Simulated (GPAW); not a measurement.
# Cost against accuracy in the optics of HfC

How far do the settings move the optical read-outs of HfC? The cell comes from an older database entry, whose edges can differ from later determinations, mostly by under a per cent.

Calculated with GPAW 26.7.0; DFT, LDA, plane-wave PAW (GPAW data sets), scalar-relativistic, RPA, optical limit.

The database entry behind the starting cell differs from later determinations by our own check (about 0.2 % long), so it need not match the best structure at ambient conditions.

## (1) The structure

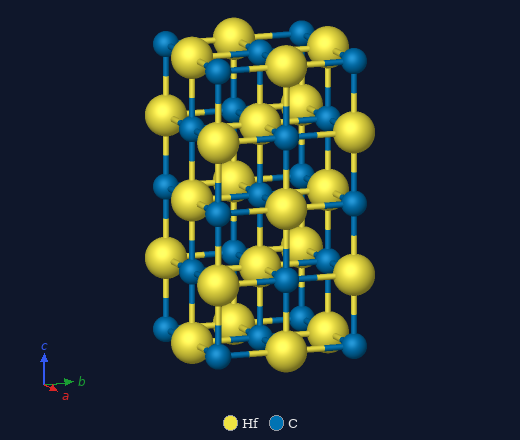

Start, viewed slightly off an axis; hafnium yellow, carbon blue. 1×1×2 cells are drawn. This picture shows the conventional cell, with its axes. Some periodic images of atoms are drawn too.

## (2) Ground state

The self-consistent density comes first; it also tells whether there is a gap, which decides the occupations and the need for a Drude term.

This step: DFT, LDA, plane-wave PAW (GPAW data sets), scalar-relativistic, ground state (GPAW 26.7.0).

Contents of gs.py:

```python
from ase import Atoms
from ase.dft.bandgap import bandgap
from gpaw import GPAW, PW, FermiDirac

atoms = Atoms(['Hf', 'C'],
              cell=[[0.000000000000, 2.325000000000, 2.325000000000],
                    [2.325000000000, 0.000000000000, 2.325000000000],
                    [2.325000000000, 2.325000000000, 0.000000000000]],
              scaled_positions=[[0.500000000000, 0.500000000000, 0.500000000000],
                                [0.000000000000, 0.000000000000, 0.000000000000]],
              pbc=[True, True, True])
atoms.calc = GPAW(mode=PW(450), xc='LDA', kpts={'size': (8, 8, 8), 'gamma': True},
                  occupations=FermiDirac(0.05), maxiter=150, txt='gs.txt')
print('energy (eV)', atoms.get_potential_energy())
print('Fermi level (eV)', atoms.calc.get_fermi_level())
print('valence electrons', atoms.calc.get_number_of_electrons())
print('gap (eV)', bandgap(atoms.calc, output=None)[0])
print('direct gap (eV)', bandgap(atoms.calc, direct=True, output=None)[0])
atoms.calc.write('gs.gpw')
```

On the command line:

```bash
$ OMP_NUM_THREADS=1 python gs.py
```

Numbers of over 12 decimals in the logs are rounded to 6 here.

The program printed:

```text
__  _  _
 | _ |_)|_||  |
 |__||  | ||/\| - 26.7.0

Versions:
  Python: 3.12.14
  ASE:    3.29.0
  Numpy:  2.5.5
  Scipy:  1.18.1
  Libxc:  7.0.0

Input parameters:
  mode=PW(ecut=450.000000),
  kpts=MonkhorstPack(size=(8, 8, 8), gamma=True),
  maxiter=150,
  occupations=Occupations(name='fermi-dirac', width=0.05, fixmagmom=False),
  xc=XC(name='LDA')

Diagonalizing LCAO Hamiltonian
Converting LCAO to pw mode

[...]
| band index |      eig [eV] | occ [0-2] |
|          0 |       -50.266 |     2.000 |
|          1 |       -18.925 |     2.000 |
|          2 |       -18.925 |     2.000 |
[...]
|         12 |        13.961 |     0.000 |
|         13 |        17.587 |     0.000 |

No gap
No difference between direct/indirect transitions

--- standard output ---
energy (eV) -20.433116
Fermi level (eV) 10.584403
valence electrons 16.0
gap (eV) 0.0
direct gap (eV) 0.0
[key lines of the parts left out:]
Converged in 8 steps
Free energy:     -20.434456
dipole moment: (-9.235426, -9.235426, -9.235426)  # |e|*Ang
```

The job ended after 8.1 s (1 thread of Arm Neoverse V1, shared host; peak memory 0.13 GiB).

Numbers from this step:

```
energy       : -20.43 eV
Fermi energy : 10.58 eV
electrons    : 16
```

There are states at the Fermi level within the smearing, so the occupations stay smeared and the carriers get a Drude term.

## (3) Bands for the response

At the fixed density, many empty bands are solved on the mesh of the response, since the spectrum sums over them.

This step: DFT, LDA, plane-wave PAW (GPAW data sets), scalar-relativistic, bands at fixed density (GPAW 26.7.0).

Contents of nscf.py:

```python
from ase.dft.bandgap import bandgap
from gpaw import GPAW, FermiDirac

calc = GPAW('gs.gpw').fixed_density(kpts={'size': (24, 24, 24), 'gamma': True}, nbands=29, convergence={'bands': 23},
                                    occupations=FermiDirac(0.05), txt='nscf.txt')
print('gap (eV)', bandgap(calc, output=None)[0])
print('direct gap (eV)', bandgap(calc, direct=True, output=None)[0])
print('top band over the Fermi level (eV)', min(calc.get_eigenvalues(kpt=k)[22] for k in range(len(calc.get_ibz_k_points()))) - calc.get_fermi_level())
calc.write('full.gpw', mode='all')
```

On the command line:

```bash
$ OMP_NUM_THREADS=1 python nscf.py
```

The program printed:

```text
Diagonalizing LCAO Hamiltonian
Converting LCAO to pw mode
convergence criteria:
- Maximum integral of absolute [eigenst]ate change: 4e-08 eV^2 / valence electron
maximum number of iterations: 150

SCF iterations
|iter     |      energy | eigst |  dens |
|iter:   1||             | +2.78 |       |
|iter:   2||             | +0.61 |       |
|iter:   3||             | -1.27 |       |
|iter:   4||             | -3.24 |       |
|iter:   5||             | -5.04 |       |
|iter:   6||             | -6.93 |       |
|iter:   7||             | -7.90c|       |
SCF steps: 7
  __  _  _
 | _ |_)|_||  |
 |__||  | ||/\| - 26.7.0

Versions:
  Python: 3.12.14
  ASE:    3.29.0
  Numpy:  2.5.5
  Scipy:  1.18.1
  Libxc:  7.0.0

Input parameters:
  mode=PW(ecut=450.000000),
  convergence={'bands': 23},
  gpts=array([18, 18, 18]),
  kpts=MonkhorstPack(size=(24, 24, 24), gamma=True),
  maxiter=150,
  nbands=29,
  occupations=Occupations(name='fermi-dirac', width=0.05, fixmagmom=False),
  parallel={},
  xc=XC(name='LDA')

--- standard output ---
gap (eV) 0.0
direct gap (eV) 0.0
top band over the Fermi level (eV) 28.288459
```

Run time: 2.2 min. Hardware: 1 thread; peak memory 0.3 GiB.

## (4) Dielectric function, RPA

Local fields let the induced charge screen the field inside the cell, which as a rule lowers ε, most along directions where the density is uneven.

This step: DFT, LDA, plane-wave PAW (GPAW data sets), scalar-relativistic, RPA, optical limit (GPAW 26.7.0).

Contents of df.py:

```python
from gpaw.response.df import DielectricFunction

df = DielectricFunction('full.gpw', frequencies={'type': 'nonlinear', 'domega0': 0.03, 'omega2': 8},
                        ecut=50,
                        eta=0.1,
                        nbands=23,
                        rate=0.03,
                        txt='df.txt')
for direction in ['x']:
    df.get_dielectric_function(xc='RPA', direction=direction, filename=f'df_{direction}.csv')
```

On the command line:

```bash
$ OMP_NUM_THREADS=1 python df.py
```

The program printed:

```text
Using integrator: PointIntegrator
NonLinearFrequencyDescriptor(from 0.000 to 93.938 eV, 535 points)
Nonperiodic BCs:  [False False False]
Using integrator: PointIntegrator
NonLinearFrequencyDescriptor(from 0.000 to 93.938 eV, 535 points)
Nonperiodic BCs:  [False False False]
Using integrator: PointIntegrator

Calculating chi0 body with:
    Ground state adapter containing:
    Number of spins: 1
    Number of kpoints: 13824
    Number of irreducible kpoints: 413
    Number of completely occupied states: 5
    Number of partially occupied states: 9

[...]
Integral kind: spectral function wings

Calculating drude chi0 with:
    Number of frequency points:535
    Plasma frequency decay rate: 0.03 eV

    Ground state adapter containing:
    Number of spins: 1
    Number of kpoints: 13824
    Number of irreducible kpoints: 413
    Number of completely occupied states: 5
    Number of partially occupied states: 9

Symmetries of q_c:
    Direct symmetries (Uq -> q): 48
    Indirect symmetries (TUq -> q): 0
In total 48 allowed symmetries.

413 groups of equivalent kpoints. 97.012442% reduction.

Integral kind: intraband
Plasma frequency:
[[3.44+0.j 0.  -0.j 0.  +0.j]
 [0.  -0.j 3.44+0.j 0.  +0.j]
 [0.  -0.j 0.  +0.j 3.44+0.j]]
```

Elapsed: 37 s, on 1 thread; peak memory 0.24 GiB.

Numbers from this step:

* main peak of the optical conductivity above 1 eV, first axis: 11.14 eV
* centre of weight of the strongest loss peak in the window: 21.80 eV

Table of Im ε, E ∥ x by photon energy; read off at these points:

```csv
photon energy (eV),"Im ε, E ∥ x"
2,13.1
4,8.51
6,7.29
8,5.69
10,5.06
12,2.82
14,1.26
16,1.09
18,1.09
20,0.492
22,0.458
24,0.318
26,0.206
28,0.216
```

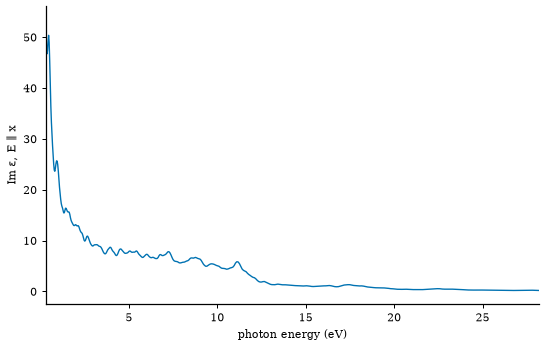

Im ε, E ∥ x, plotted against photon energy.

## (5) Broadening, 0.3 eV

Only the lines' width or shape changes, not the transitions.

df.py, as its differences from that of step 4:

```diff
@@ -4,3 +4,3 @@
                         ecut=50,
-                        eta=0.1,
+                        eta=0.3,
                         nbands=23,
```

On the command line:

```bash
$ OMP_NUM_THREADS=1 python df.py
```

The program printed:

```text
Using integrator: PointIntegrator
NonLinearFrequencyDescriptor(from 0.000 to 93.938 eV, 535 points)
Nonperiodic BCs:  [False False False]
Using integrator: PointIntegrator
NonLinearFrequencyDescriptor(from 0.000 to 93.938 eV, 535 points)
Nonperiodic BCs:  [False False False]
Using integrator: PointIntegrator

Calculating chi0 body with:
    Ground state adapter containing:
    Number of spins: 1
    Number of kpoints: 13824
    Number of irreducible kpoints: 413
    Number of completely occupied states: 5
    Number of partially occupied states: 9

[...]
Integral kind: spectral function wings

Calculating drude chi0 with:
    Number of frequency points:535
    Plasma frequency decay rate: 0.03 eV

    Ground state adapter containing:
    Number of spins: 1
    Number of kpoints: 13824
    Number of irreducible kpoints: 413
    Number of completely occupied states: 5
    Number of partially occupied states: 9

Symmetries of q_c:
    Direct symmetries (Uq -> q): 48
    Indirect symmetries (TUq -> q): 0
In total 48 allowed symmetries.

413 groups of equivalent kpoints. 97.012442% reduction.

Integral kind: intraband
Plasma frequency:
[[3.44+0.j 0.  -0.j 0.  +0.j]
 [0.  -0.j 3.44+0.j 0.  +0.j]
 [0.  -0.j 0.  +0.j 3.44+0.j]]
```

The job ended after 36 s (1 thread; peak memory 0.24 GiB).

Numbers from this step:

```
main peak of the optical conductivity above 1 eV, first axis : 8.816 eV
centre of weight of the strongest loss peak in the window    : 21.86 eV
```

The runs together. The Im ε by photon energy; read off at these points:

| photon energy (eV) | base run | broadening, 0.3 eV |
| --- | --- | --- |
| 2 | 13.1 | 12.3 |
| 4 | 8.51 | 7.91 |
| 6 | 7.29 | 6.88 |
| 8 | 5.69 | 5.83 |
| 10 | 5.06 | 4.93 |
| 12 | 2.82 | 2.92 |
| 14 | 1.26 | 1.34 |
| 16 | 1.09 | 1.11 |
| 18 | 1.09 | 1.08 |
| 20 | 0.492 | 0.539 |
| 22 | 0.458 | 0.464 |
| 24 | 0.318 | 0.347 |
| 26 | 0.206 | 0.234 |
| 28 | 0.216 | 0.226 |

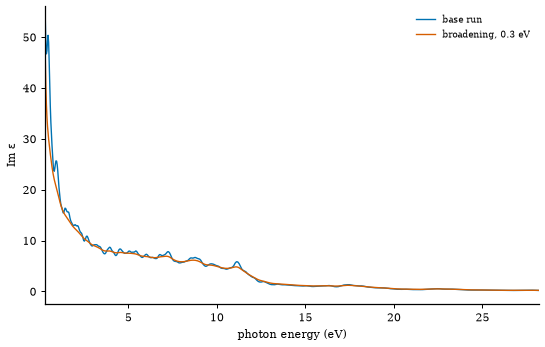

Im ε, plotted against photon energy.

The conductivity's main peak above 1 eV, at 11.1 eV before, now lies at 8.82 eV and the centre of weight of the strongest loss peak goes from 21.8 to 21.9 eV, at about the same cost with the bands' step included (this step alone took 36 s, against 37 s).

## (6) A changed input

In this try the input is made faulty on purpose, to show what that does.

df.py, as its differences from that of step 5:

```diff
@@ -4,3 +4,3 @@
                         ecut=50,
-                        eta=0.3,
+                        eta=0.005,
                         nbands=23,
```

On the command line:

```bash
$ OMP_NUM_THREADS=1 python df.py
```

The program printed:

```text
Using integrator: PointIntegrator
NonLinearFrequencyDescriptor(from 0.000 to 93.938 eV, 535 points)
Nonperiodic BCs:  [False False False]
Using integrator: PointIntegrator
NonLinearFrequencyDescriptor(from 0.000 to 93.938 eV, 535 points)
Nonperiodic BCs:  [False False False]
Using integrator: PointIntegrator

Calculating chi0 body with:
    Ground state adapter containing:
    Number of spins: 1
    Number of kpoints: 13824
    Number of irreducible kpoints: 413
    Number of completely occupied states: 5
    Number of partially occupied states: 9

    Linear response parametrization:
    q_c: [0.0, 0.0, 0.0]
    Number of frequency points: 535
    Planewave cutoff: 50.0
    Number of bands: 23
    Number of planewaves: 15
    Broadening (eta): 0.005

Integrating chi0 body.

Symmetries of q_c:
    Direct symmetries (Uq -> q): 48
    Indirect symmetries (TUq -> q): 0
In total 48 allowed symmetries.

413 groups of equivalent kpoints. 97.012442% reduction.

Integral kind: spectral function

Calculating chi0 optical extensions with:
    Ground state adapter containing:
    Number of spins: 1
    Number of kpoints: 13824
    Number of irreducible kpoints: 413
    Number of completely occupied states: 5
    Number of partially occupied states: 9

    Linear response parametrization:
    Number of frequency points: 535
    Planewave cutoff: 50.0
    Number of bands: 23
    Number of planewaves: 15
    Broadening (eta): 0.005
Integrating chi0 head and wings.

Symmetries of q_c:
    Direct symmetries (Uq -> q): 48
    Indirect symmetries (TUq -> q): 0
In total 48 allowed symmetries.

413 groups of equivalent kpoints. 97.012442% reduction.

Integral kind: spectral function wings

Calculating drude chi0 with:
    Number of frequency points:535
    Plasma frequency decay rate: 0.03 eV

    Ground state adapter containing:
    Number of spins: 1
    Number of kpoints: 13824
    Number of irreducible kpoints: 413
    Number of completely occupied states: 5
    Number of partially occupied states: 9

Symmetries of q_c:
    Direct symmetries (Uq -> q): 48
    Indirect symmetries (TUq -> q): 0
In total 48 allowed symmetries.

413 groups of equivalent kpoints. 97.012442% reduction.

Integral kind: intraband
Plasma frequency:
[[3.44+0.j 0.  -0.j 0.  +0.j]
 [0.  -0.j 3.44+0.j 0.  +0.j]
 [0.  -0.j 0.  +0.j 3.44+0.j]]
```

Elapsed: 35 s, on 1 thread; peak memory 0.25 GiB.

The run finished. A setting was moved off its sound value on purpose, so it serves as a test and not as the result.

The fault put into the input: a broadening far under the mesh's level spacing.

The base run's input doesn't have this fault.

The centre of weight of the strongest loss peak goes from 21.8 to 21.7 eV, at about the same cost with the bands' step included (this step alone took 35 s, against 37 s). The lines are 0.005 eV wide here and 0.1 eV there, which moves peaks by itself.

The Im ε has structure finer than the step of the table below, so its rows give means over 2 eV, whole bins alone (the curve runs from 0.305 to 28.2 eV). Peaks (eV: height): this run 0.3: 53.4, 0.5: 128, 0.6: 43.4, 0.7: 37.9, 0.9: 38.9, 1.2: 24.3, 1.6: 25.5.

The runs together. Im ε against photon energy; means over each step:

```csv
photon energy (eV),sound run,this run
2,13.4,13.5
4,8.12,8.18
6,7.14,7.23
8,6.42,6.55
10,5.03,5.00
12,3.17,3.24
14,1.24,1.18
16,1.04,1.01
18,1.06,1.08
20,0.529,0.511
22,0.435,0.425
24,0.346,0.340
26,0.223,0.212
```

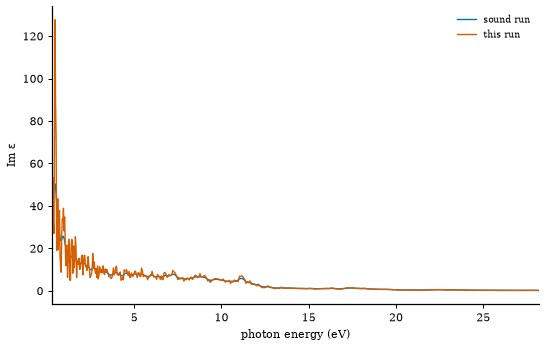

Im ε against photon energy.

## (7) Outcome

| Quantity | Value |
| --- | --- |
| main peak of the optical conductivity above 1 eV, first axis | 11.1 eV |
| centre of weight of the strongest loss peak in the window, first axis | 21.8 eV |

The centre of weight of the loss peak changes by under 1 % in “broadening, 0.3 eV”. The carriers' damping of 0.03 eV is typed, not computed; it shapes the response at the lowest energies. Spin-orbit coupling is left out although heavy atoms are present. The sum runs over mesh points, so small or evenly spaced maxima can still be ripples of the mesh. The curves end at 28 eV, about where the summed bands run out. In this version of GPAW the matrix elements of the optical limit are incomplete, which can lower ε − 1 by up to a tenth where first-row anions or d states rule, and shift it by more in d metals. GPAW's carrier term has the form −ωp²/(ω + i·rate)², which damps like twice the rate and fails at low energy, so the curves leave the lowest energies out.

[Machine, clock and banner lines and Python warnings are left out of the logs.]

[Logs are printed without paths, hosts, clocks, repeated set-up lines and the standing remarks that a program may print on its own settings, such as how far it seeks lower states.]

[Hosts, paths, dates, database ids (printed as entryN), source tags and the programs' standing remarks are cut or masked in the printed files.]
